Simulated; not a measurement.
# Surface and inner atoms of Pt: density of states

A free-standing slab of Pt with (111) faces, 6 atomic layers thick. A PBEsol calculation by the program (a plane-wave cutoff of 420 eV and 18 × 18 × 1 k-points). Curves are smoothed (Gaussian, σ = 0.15 eV).

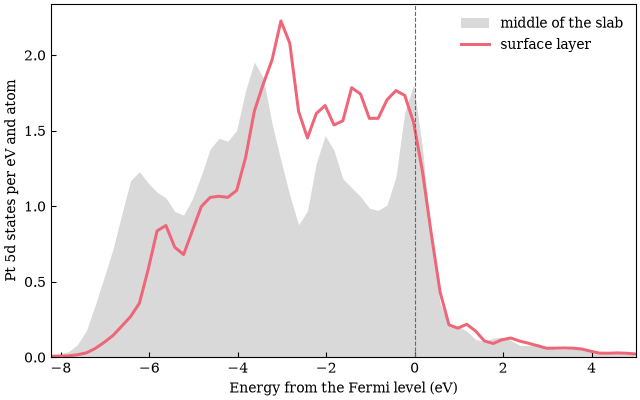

In the range drawn the filled Pt 5d states of a surface atom lie at −2.75 eV on average, those of an atom in the middle of the slab at −3.47 eV. At the Fermi level the surface atom has 1.5 Pt 5d states per eV, the inner one 1.8.

Spin–orbit coupling is left out; with Pt it would split and shift some states. So thin a slab has no true bulk in its middle.

Cost of the run (SCF, states at listed k-points and DOS, PBEsol, Pt, 6 atoms, k-mesh 18×18×1, cutoff 420 eV): 8.2 s of wall time on 8 threads of Arm Neoverse V1, shared host.
